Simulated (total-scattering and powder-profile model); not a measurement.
# How small crystallites broaden the lines of TiO₂

Rutile (TiO₂) (space group P4₂/mnm, No. 136); a = 4.592 Å and c = 2.957 Å. The lines were simulated for Cu Kα₁ and Kα₂ radiation with everything equal but the crystallites: large ones, ones of 50 nm and 30 nm, and ones with a microstrain of 0.2 %. The left panel shows the shape that the simulation gives one line, without its neighbours; the right one shows the widths of all lines. All widths are those of the Kα₁ line alone; the Kα₂ line beside it widens the peak that is measured.

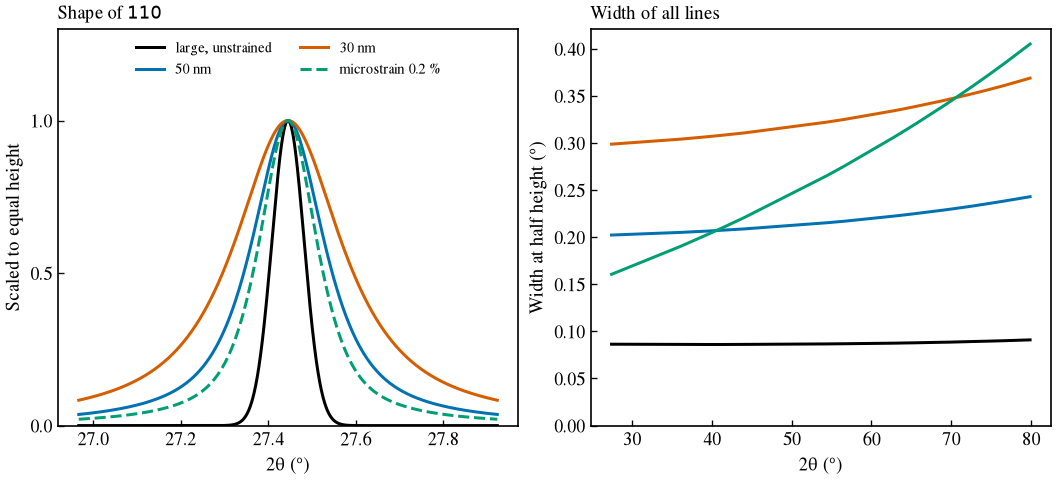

(110) at 27.4° is 0.086° wide for large, unstrained crystallites, which is the instrument's share, and 0.299° for crystallites of 30 nm. Scherrer's formula D = 0.9λ/(β cos θ), with the difference of 0.212° as β, gives 39 nm against the 30 nm put in; the two widths don't simply add, since the instrument's part is Gaussian and that of the size Lorentzian. Microstrain, a spread of the lattice constants, broadens lines by 4ε tan θ and so acts most at high angles (0.161° to 0.405° wide over this range at 0.2 %), while the size broadens them by 1/cos θ, nearly evenly at low angles. That difference tells the two apart.
